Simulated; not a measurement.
# Al2O3 (R-3c): H_O, q = +1, part 2 of 2

Aim: the structure, spin and electronic states of H_O in Al2O3 (R-3c) with charge +1. The model is a cell of 80 host atoms with 1 O taken out and 1 H put in.

Plane-wave PAW DFT, PBE; relaxation and single points of a defect supercell at fixed charge in a uniform background.

So far: The starting structure; Relaxing the atoms, PBE.

### Step 3. Levels and charges at this geometry

Level of this step: plane-wave PAW DFT, PBE; single point of a charged defect supercell on the structure relaxed with PBE; PAW set soft_1.

This run also reports how far each state near the gap is spread.

The input, qp1.point/input.yaml:

```yaml
crystal:
  checkpoint: "../qp1.relax_smeared.run"
  host: checkpoint
total_charge: 1
basis:
  ecutwfc: 420
  xc_grid: 2
hamiltonian:
  xc: pbe
  pseudopotentials: { kind: paw, paw: { folder: soft_1 } }
kpoints:
  mp_grid: { grid: [1, 1, 1] }
scf:
  occupations: { method: fermi_dirac, width: 0.01 }
  max_iter: 60
output:
  forces: true
  eigenvalues: true
  charged_corrections:
    epsilon: [3.29, 3.29, 3.26]
    static_epsilon: [9.66, 9.66, 11.75]
    defect_position: [0.625, 0.278075, 0.471925]
  eigenstates: { localisation: true }
  populations: true
  band_densities: [{ bands: [v1, v1] }, { bands: [c1, c1] }]
  write_density: true
  write_potential: true
  volumetric_format: npy
  elf: true
checkpoint:
  read: "../qp1.relax_smeared.run"
  write: "../qp1.point.run"
  compress: false
  write_wavefunctions: false
  write_every: 100000
```

Command:

```console
$ dft run input.yaml --threads 4 --pin off --max-ram 7536MiB --backend cpu --events-out ev --progress --plain --runs-dir out
```

Numbers of over 12 decimals in the logs are rounded to 6 here.

Output:

```text
[...]
crystal.checkpoint: the structure is that of <dir>, a `relax` run, at its step 6: its result, under pbe at a charge of 1 e; 80 atoms read, 0 with a starting moment; crystal.structure_sha256 for this input is
[...]
Crystal: 80 atoms, lattice volume = 700.532 Å³
Basis set: ecut = 420 eV, 13721 PW (Γ), exchange–correlation on 144×144×144 points (8 copies of the dense FFT grid, shifted against one another)
Bands: 269, of which v1, the nominal top of the filled ones, is band 189 counted from 1 (188 counted from 0)
Symmetry: 1 space group operations
[...]
k-points: 1
[...]
SCF iter   1: F=—  HF=-44012.928723 eV  |F-HF|=—  |Δ(HF+E_count)|=         —  Δρ=2.07e-6  dr2=2.37e-8  ethr=1.98e-11  ⟨swp⟩=5.0  Hψ=636  notcnv=0
[...]
SCF iter   2: F=-44012.928723 eV  HF=-44012.928723 eV  |F-HF|=2.66e-9  |Δ(HF+E_count)|=   1.87e-9  Δρ=9.53e-7  dr2=5.81e-9  ethr=6.28e-12  ⟨swp⟩=7.0  Hψ=1203  notcnv=0
SCF 1 converged in 2 iterations: F = -44012.928723 eV  dr2 = 5.81e-9
[...]
SCF converged after 2 iterations
Free energy (F): -44012.928723 eV
[...]
Internal energy: -44012.928723 eV  (E = F + TS)
E sigma→0 (E₀):  -44012.928723 eV
Fermi energy:    10.231941 eV
[...]
--- Forces (eV/Å), atoms counted from 1 ---
  atom   1  Al    -0.00103431     0.00024252    -0.00357566
  atom   2  Al    -0.00118726    -0.00232006     0.00235285
  [... 13 atoms left out ...]
  atom  16  O      0.00075507     0.00096804    -0.00047329
  [... 1 atom left out ...]
  atom  18  O      0.00281506     0.00355577     0.00592872
  [... 22 atoms left out ...]
  atom  41  Al    -0.00069066    -0.00312253    -0.00140889
  [... 7 atoms left out ...]
  atom  49  H     -0.00073794     0.00046399    -0.00154966
  [... 3 atoms left out ...]
  atom  53  Al    -0.00057622    -0.00289789     0.00075751
  atom  54  Al     0.00361368     0.00009290    -0.00305293
  [... 2 atoms left out ...]
  atom  57  O      0.00284107     0.00187909    -0.00267577
  atom  58  O     -0.00258256    -0.00045236    -0.00636620
  [... 21 atoms left out ...]
  atom  80  O     -0.00231111     0.00363338    -0.00064128
  max |Σ_I F_I| component: 9.16e-6 eV/Å
[...]
F Makov-Payne    = n/a  (the rows are of the electrons' constant alone; dft place-levels tells what screens the charge)
[...]
--- Band table (eV) ---
[...]
--- Löwdin populations: 80 sites ---
  site symbol       q [e]
     0     Al      1.7135
     1     Al      1.7686
  [... 13 atoms left out ...]
    15      O      6.7773
  [... 1 atom left out ...]
    17      O      6.7756
  [... 22 atoms left out ...]
    40     Al      1.7686
  [... 7 atoms left out ...]
    48      H      1.2347
  [... 3 atoms left out ...]
    52     Al      1.7250
    53     Al      1.7250
  [... 2 atoms left out ...]
    56      O      6.7863
    57      O      6.7756
  [... 21 atoms left out ...]
    79      O      6.7773
  spilling = 0.007518 (of n_electrons = 378.000000)
--- Band densities, each state counted as filled ---
  window                                       electrons  max residual (eV)  cut levels
  bands: [v1, v1]                               2.000000             2.0e-9           0
  bands: [c1, c1]                               2.000000             1.7e-5           0
```

The job ended after 9.6 s (4 threads of Arm Neoverse N1, shared host; peak memory 0.86 GiB; 31 s of CPU time).

States next to the filling edge at the first k-point, on the run's own zero (eigenstates.tsv). The participation number counts the atoms that a state is spread over, of 80; bands count from 0.

```csv
spin,band,energy (eV),occupation,participation,largest share on,share
both,183,7.025,2.00,24.5,O67,0.11
both,184,7.026,2.00,31.6,O29,0.09
both,185,7.044,2.00,23.8,O20,0.08
both,186,7.180,2.00,44.4,O10,0.04
both,187,7.181,2.00,45.8,O36,0.04
both,188,7.220,2.00,44.9,O29,0.04
both,189,13.243,0.00,79.0,O15,0.01
both,190,13.741,0.00,8.1,H49,0.26
both,191,14.267,0.00,10.0,H49,0.25
both,192,14.868,0.00,13.8,H49,0.21
both,193,15.676,0.00,62.0,O79,0.02
```

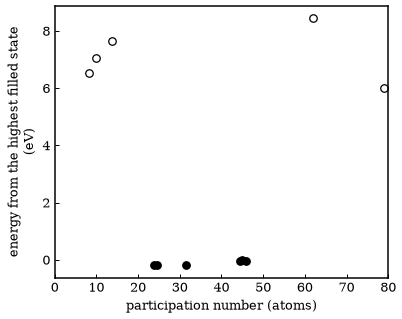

States next to the filling edge at the first k-point: energy against spread. Filled marks are occupied, open marks empty.

Under PBE at the zone centre alone, the highest filled state is spread over 45 of 80 atoms, and the lowest empty one, 6.02 eV above it, is spread over 79 of 80 atoms.

Löwdin populations of the atoms near the centre, and their excess over far atoms of the same element, which can also hold differences between inequivalent host sites (the log counts sites from 0):

```csv
atom,distance from the centre (Å),electrons,excess
H49,0.12,1.235,-
Al41,1.98,1.769,0.052
Al2,1.99,1.769,0.052
Al54,2.09,1.725,0.008
Al53,2.10,1.725,0.008
O80,2.48,6.777,-0.007
O16,2.49,6.777,-0.007
O58,2.61,6.776,-0.009
```

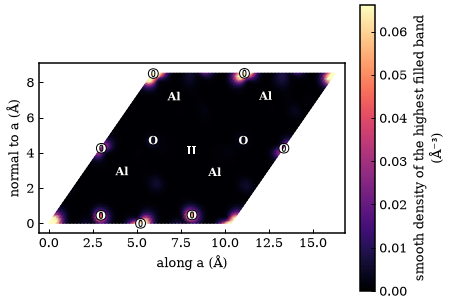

Smooth density of the highest filled band in the ac plane at fractional y = 0.278, through the centre, with atoms of Al and O and H within 0.45 Å of it.

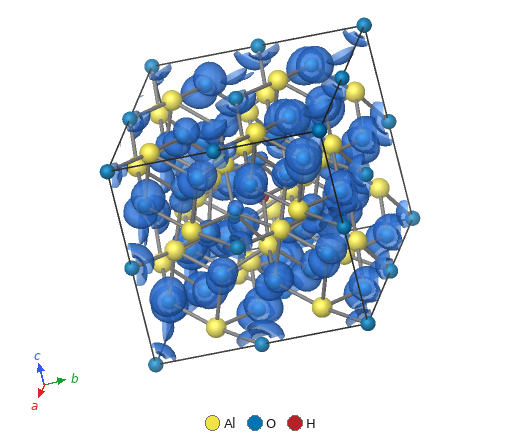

Surface of smooth density of the highest filled band = 0.0087 Å⁻³, which holds about 70 % of the integral of its size. Bonds to atoms that aren't drawn are left out.

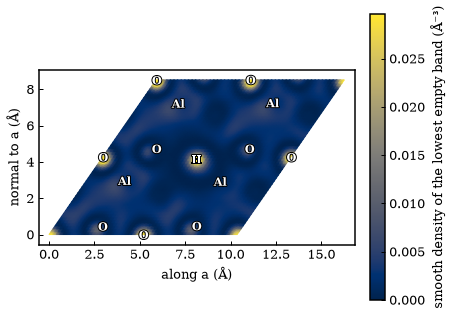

Smooth density of the lowest empty band in the ac plane at fractional y = 0.278, through the centre, with atoms of Al and O and H within 0.45 Å of it.

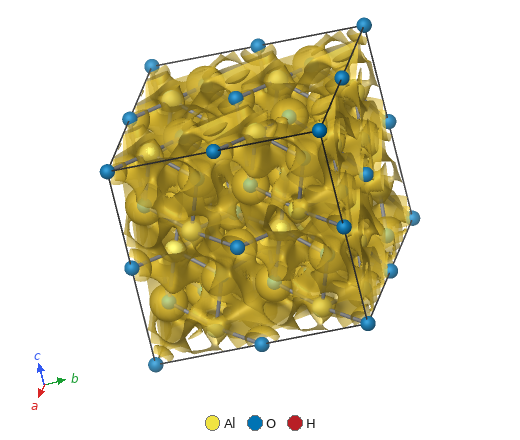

Surface of smooth density of the lowest empty band = 0.0029 Å⁻³, which holds about 70 % of the integral of its size. Bonds to atoms that aren't drawn are left out.

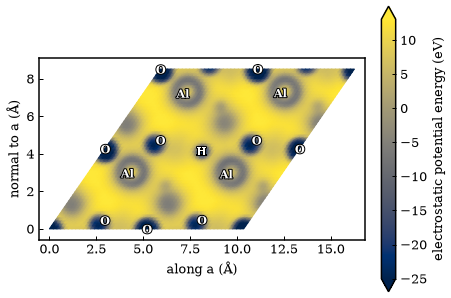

Electrostatic potential energy in the ac plane at fractional y = 0.278, through the centre, with atoms of Al and O and H within 0.45 Å of it. With pseudopotentials it is smooth inside the atoms' cores, unlike the true potential.

From the caveats of place-levels on the PBE run of this state at the zone centre alone, each cut to its opening words:

- charge +1: it parts from the run at its places by a charge that spreads by about 3.4 Å along one vector (1.4 Å or more is wide), by its potential at epsilon [3.29, 3.29, [...]
- charge +1: its only k-point is the zone centre, where a defect's energies can be off by tenths of an eV or more

### Step 4. Outcome

```
charge                                                                 : +1
total moment                                                           : none, the run has no spin polarisation
energy gained in the first finished relaxation of this state as set up : 2.69 eV, from the randomly displaced start
largest displacement from the ideal sites                              : 0.12 Å
neighbours of H49                                                      : Al 1.93, Al 1.93, Al 2.18, Al 2.19, O 2.59, O 2.59, O 2.64, O 2.64 Å
move of H49 off its site                                               : 0.12 Å
highest filled state at the first k-point                              : spread over 45 of 80 atoms
lowest empty state at the first k-point                                : 6.02 eV above it, spread over 79 of 80 atoms
```

In words: At charge +1 the cell relaxes by 2.69 eV from its start (a figure that depends in part on that start) in its first finished relaxation; after the last one (PBE) atoms stand up to 0.12 Å from the ideal sites; at the first k-point the highest filled state is spread over 45 of 80 atoms and the lowest empty one lies 6.02 eV above it. place-levels (PBE) holds charge +1 at 0 μB, and puts (+1/−1) at 5.65 eV above the valence top, with a gap of 5.85 eV. The energy fell by 2.686 eV from the randomly displaced start; against the sites as typed, H49 ends farthest off, by 0.12 Å, once the mean shift is taken out. Against a neutral run at the same places, place-levels reads the difference in charge as wide (3.38 Å where it is widest against the cell, wide from 1.37 Å); the carrier so read can be that of either run. What this leaves open: sampling at the zone centre alone can move energies of charged and open-shell states by tenths of an eV or more in cells of this size; PBE makes the gap too small and tends to spread out bound carriers.

[Logs are printed without paths, hosts, clocks, repeated set-up lines and the standing remarks that a program may print on its own settings, such as how far it seeks lower states.]

[Hosts, paths, dates, database ids (printed as entryN), source tags and the programs' standing remarks are cut or masked in the printed files.]

[A defect's name tells the site on which it was built; relaxed atoms can leave that site.]

[For some hosts the program warned that the k-mesh of the response run may be too coarse for force constants and the static dielectric constant; such warnings are not shown here.]
